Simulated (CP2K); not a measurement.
# C3H8 (propane): revPBE-D3(BJ)/TZV2P-MOLOPT-PBE-GTH (core potential)

What is the energy change on altering one bond length of C3H8 (propane) at revPBE-D3(BJ)/TZV2P-MOLOPT-PBE-GTH (core potential)? 

The calculation is run with CP2K 2026.2.

**What was measured.**

NIST CCCBDB quotes, for the gas: dipole moment 0.08 D.

The runs below are set against these values where they give the same quantity.

### Step 1. The molecule

C3H8 has 11 atoms, charge 0, and is taken as a singlet. SMILES: `CCC`. Geometry: relaxed at PBE0-D4/def2-TZVP.

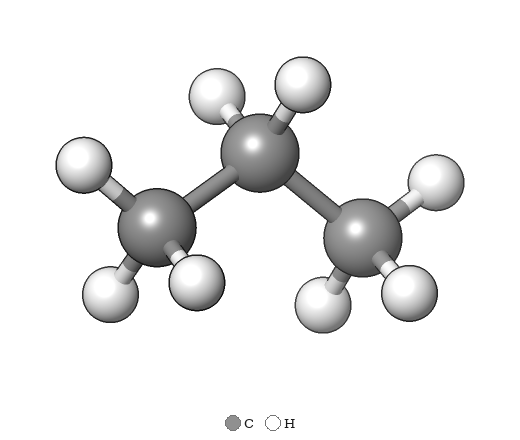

Viewed from a chosen angle; carbon grey, hydrogen white.

### Step 2. A single-point energy at revPBE-D3(BJ)/TZV2P-MOLOPT-PBE-GTH (core potential)

The input, gas.inp:

```
&GLOBAL
  PROJECT gas
  RUN_TYPE ENERGY
  PRINT_LEVEL MEDIUM
&END GLOBAL
&FORCE_EVAL
  METHOD Quickstep
  &DFT
    BASIS_SET_FILE_NAME BASIS_MOLOPT_UZH
    POTENTIAL_FILE_NAME POTENTIAL_UZH
    CHARGE 0
    MULTIPLICITY 1
    &QS
      METHOD GPW
      EPS_DEFAULT 1.0E-10
    &END QS
    &MGRID
      CUTOFF 400
      REL_CUTOFF 50
      NGRIDS 4
    &END MGRID
    &POISSON
      PERIODIC NONE
      POISSON_SOLVER MULTIPOLE
    &END POISSON
    &SCF
      SCF_GUESS ATOMIC
      EPS_SCF 1.0E-06
      MAX_SCF 100
      ADDED_MOS 5
      &DIAGONALIZATION
        ALGORITHM STANDARD
      &END DIAGONALIZATION
      &MIXING
        METHOD DIRECT_P_MIXING
        ALPHA 0.4
      &END MIXING
    &END SCF
    &XC
      &XC_FUNCTIONAL
        &PBE
          PARAMETRIZATION REVPBE
        &END PBE
      &END XC_FUNCTIONAL
      &VDW_POTENTIAL
        POTENTIAL_TYPE PAIR_POTENTIAL
        &PAIR_POTENTIAL
          TYPE DFTD3(BJ)
          PARAMETER_FILE_NAME dftd3.dat
          REFERENCE_FUNCTIONAL revPBE
          R_CUTOFF 15
        &END PAIR_POTENTIAL
      &END VDW_POTENTIAL
    &END XC
    &PRINT
      &MOMENTS
        PERIODIC F
        REFERENCE COM
        MAX_MOMENT 1
      &END MOMENTS
      &MO ON
        ENERGIES T
        OCCUPATION_NUMBERS T
        NDIGITS 6
        &EACH
          QS_SCF 0
        &END EACH
        ADD_LAST NUMERIC
      &END MO
      &HIRSHFELD OFF
      &END HIRSHFELD
    &END PRINT
  &END DFT
  &SUBSYS
    &CELL
      ABC [angstrom] 10.3 10.2 9.6
      PERIODIC NONE
    &END CELL
    &COORD
      SCALED T
      C    0.41378641   0.58279902   0.43605208
      C    0.48257282   0.52993627   0.56429167
      C    0.58434951   0.42733824   0.52907292
      H    0.36447573   0.50420098   0.37940625
      H    0.48273786   0.62835784   0.36416667
      H    0.34104854   0.65641667   0.46331250
      H    0.52830097   0.61101471   0.62076042
      H    0.41101942   0.48779902   0.63583333
      H    0.63276699   0.39043627   0.62243750
      H    0.65895146   0.46778922   0.46030208
      H    0.54072816   0.34358333   0.47545833
    &END COORD
    &KIND C
      BASIS_SET TZV2P-MOLOPT-PBE-GTH-q4
      POTENTIAL GTH-PBE-q4
    &END KIND
    &KIND H
      BASIS_SET TZV2P-MOLOPT-PBE-GTH-q1
      POTENTIAL GTH-PBE-q1
    &END KIND
  &END SUBSYS
&END FORCE_EVAL
```

Command:

```
$ OMP_NUM_THREADS=1 cp2k.psmp -i gas.inp -o gas.out
```

Standard output:

```text
CP2K| version string:                                       CP2K version 2026.2
[...]
 GLOBAL| Method name                                                        CP2K
[...]
 GLOBAL| Run type                                                         ENERGY
[...]
 DFT| Spin restricted Kohn-Sham (RKS) calculation                            RKS
 DFT| Multiplicity                                                             1
[...]
 DFT| Charge                                                                   0
[...]
 FUNCTIONAL| PBE:
[...]
 QS| Method:                                                                 GPW
[...]
 QS| Density cutoff [a.u.]:                                                200.0
[...]
 QS| Relative density cutoff [a.u.]:                                        25.0
[...]
                             - Atoms:                                         11
[...]
                             - Spherical basis functions:                    199
[...]
 Number of electrons:                                                         20
[...]
     1 P_Mix/Diag. 0.40E+00    1.2     0.75793338       -21.2736828137 -2.13E+01
[...]
    12 DIIS/Diag.  0.57E-06    1.3     0.00000063       -21.9008986343 -1.40E-11
  *** SCF run converged in    12 steps ***
[...]
  Overlap energy of the core charge distribution:               0.00000233986506
  Self energy of the core charge distribution:                -51.24557485491027
  Core Hamiltonian energy:                                     16.70772492291974
  Hartree energy:                                              20.86741048212350
  Exchange-correlation energy:                                 -8.21423963844657
  Dispersion energy:                                           -0.01622188590026
  Total energy:                                               -21.90089863434882
[...]
                     Mulliken Population Analysis
 #  Atom  Element  Kind  Atomic population                           Net charge
       1     C        1          3.859758                              0.140242
       2     C        1          3.563010                              0.436990
       3     C        1          3.860140                              0.139860
       4     H        2          1.080098                             -0.080098
       5     H        2          1.079993                             -0.079993
       6     H        2          1.064830                             -0.064830
       7     H        2          1.133780                             -0.133780
       8     H        2          1.133648                             -0.133648
       9     H        2          1.064642                             -0.064642
      10     H        2          1.080166                             -0.080166
      11     H        2          1.079936                             -0.079936
 # Total charge                             20.000000                  0.000000
[...]
  Dipole moment [Debye]
    X= -0.1975362E-01 Y=  0.2939033E-01 Z=  0.9018022E-01  Total=      0.0968838
 ENERGY| Total FORCE_EVAL ( QS ) energy [hartree]            -21.900898634348817
[...]
```

Run time: 17 s. Hardware: 1 thread of Arm Neoverse V1, shared host; peak memory 0.8 GiB.

### Step 3. The distorted shape

The input, job.inp:

```
&GLOBAL
  PROJECT_NAME job
  RUN_TYPE ENERGY
  PRINT_LEVEL MEDIUM
&END

&FORCE_EVAL
  METHOD QUICKSTEP
  &DFT
    BASIS_SET_FILE_NAME BASIS_MOLOPT_UZH
    POTENTIAL_FILE_NAME POTENTIAL_UZH
    &QS
      METHOD GPW
      EPS_DEFAULT 1.0E-10
    &END
    &MGRID
      CUTOFF 400
      REL_CUTOFF 50
      NGRIDS 4
    &END
    &POISSON
      PERIODIC NONE
      POISSON_SOLVER MULTIPOLE
    &END
    &SCF
      SCF_GUESS ATOMIC
      EPS_SCF 1.0E-06
      MAX_SCF 50
      &OT
        MINIMIZER DIIS
        PRECONDITIONER FULL_ALL
      &END
      &OUTER_SCF
        EPS_SCF 1.0E-06
        MAX_SCF 5
      &END
    &END
    &XC
      &XC_FUNCTIONAL
        &PBE
          PARAMETRIZATION REVPBE
        &END
      &END
      &VDW_POTENTIAL
        POTENTIAL_TYPE PAIR_POTENTIAL
        &PAIR_POTENTIAL
          TYPE DFTD3(BJ)
          PARAMETER_FILE_NAME dftd3.dat
          REFERENCE_FUNCTIONAL revPBE
          R_CUTOFF 15
        &END
      &END
    &END
    &PRINT
      &MOMENTS
        PERIODIC F
        REFERENCE COM
        MAX_MOMENT 1
      &END
      &MO_CUBES
        NLUMO 1
        NHOMO -1
        WRITE_CUBE F
      &END
      &HIRSHFELD OFF
      &END
    &END
  &END
  &SUBSYS
    &CELL
      ABC 10.9 10.8 9.6
      PERIODIC NONE
    &END
    &COORD
      C     -0.233118     0.123558    -0.867868
      C      0.475382    -0.415642     0.363232
      C      1.523682    -1.462142     0.025132
      H     -0.741018    -0.678142    -1.411668
      H      0.477082     0.588258    -1.557968
      H     -1.581700     1.475200    -0.396800
      H      0.946382     0.411358     0.905332
      H     -0.261618    -0.845442     1.050032
      H      2.022382    -1.838542     0.921432
      H      2.292082    -1.049542    -0.635068
      H      1.074382    -2.316442    -0.489568
    &END
    &TOPOLOGY
      &CENTER_COORDINATES
      &END
    &END
    &KIND C
      BASIS_SET TZV2P-MOLOPT-PBE-GTH-q4
      POTENTIAL GTH-PBE-q4
    &END
    &KIND H
      BASIS_SET TZV2P-MOLOPT-PBE-GTH-q1
      POTENTIAL GTH-PBE-q1
    &END
  &END
&END
```

Command:

```
$ OMP_NUM_THREADS=1 cp2k.psmp -i job.inp -o job.out
```

Standard output, shortened:

```text
CP2K| version string:                                       CP2K version 2026.2
[...]
 GLOBAL| Method name                                                        CP2K
[...]
 GLOBAL| Run type                                                         ENERGY
[...]
 DFT| Spin restricted Kohn-Sham (RKS) calculation                            RKS
 DFT| Multiplicity                                                             1
[...]
 DFT| Charge                                                                   0
[...]
 FUNCTIONAL| PBE:
[...]
 QS| Method:                                                                 GPW
[...]
 QS| Density cutoff [a.u.]:                                                200.0
[...]
 QS| Relative density cutoff [a.u.]:                                        25.0
[...]
                             - Atoms:                                         11
[...]
                             - Spherical basis functions:                    199
[...]
 Number of electrons:                                                         20
[...]
     1 OT DIIS     0.15E+00    1.5     0.13844751       -19.3769759336 -1.94E+01
[...]
    22 OT DIIS     0.15E+00    1.7     0.00000075       -21.7852381088 -1.04E-10
  *** SCF run converged in    22 steps ***
[...]
  Overlap energy of the core charge distribution:               0.00000203953845
  Self energy of the core charge distribution:                -51.24557485491027
  Core Hamiltonian energy:                                     16.33830028496145
  Hartree energy:                                              21.18366370419348
  Exchange-correlation energy:                                 -8.04446658098486
  Dispersion energy:                                           -0.01716270164313
  Total energy:                                               -21.78523810884487
[...]
                     Mulliken Population Analysis
 #  Atom  Element  Kind  Atomic population                           Net charge
       1     C        1          3.919955                              0.080045
       2     C        1          3.623360                              0.376640
       3     C        1          3.870166                              0.129834
[...]
  Dipole moment [Debye]
    X=  0.1011837E+01 Y= -0.9643172E+00 Z=  0.7462194E-01  Total=      1.3997463
[...]
 HOMO - LUMO gap [eV] :    4.194815
 ENERGY| Total FORCE_EVAL ( QS ) energy [hartree]            -21.785238108844872
[...]
```

Wall time 39 s (1 thread of Arm Neoverse V1, shared host); peak memory 0.89 GiB.

### Step 4. Results

Level: revPBE-D3(BJ)/TZV2P-MOLOPT-PBE-GTH (core potential).

```
                                                         quantity          value
                                        first shape: total energy   -21.90090 Eh
                                       first shape: dipole moment         0.10 D
                                         first shape: HOMO energy       -7.64 eV
                                         first shape: LUMO energy        1.44 eV
                                       first shape: HOMO–LUMO gap        9.08 eV
                                   first shape: dispersion energy  -42.59 kJ/mol
                                    distorted shape: total energy   -21.78524 Eh
                                   distorted shape: dipole moment         1.40 D
                                     distorted shape: HOMO energy       -6.49 eV
                                     distorted shape: LUMO energy       -2.29 eV
                                   distorted shape: HOMO–LUMO gap        4.19 eV
                               distorted shape: dispersion energy  -45.06 kJ/mol
energy change with the C1–H6 bond stretched from 1.093 to 1.967 Å       3.147 eV
```

In words: With the C1–H6 bond stretched from 1.093 to 1.967 Å the energy rises by 3.15 eV (73 kcal/mol). The first shape isn't relaxed at this level, so the change isn't measured from a minimum. A restricted reference can't describe the breaking bond well at this length. Experiment gives 0.08 D for the dipole moment (NIST CCCBDB), so the computed value is 0.02 D (21 %) too high.
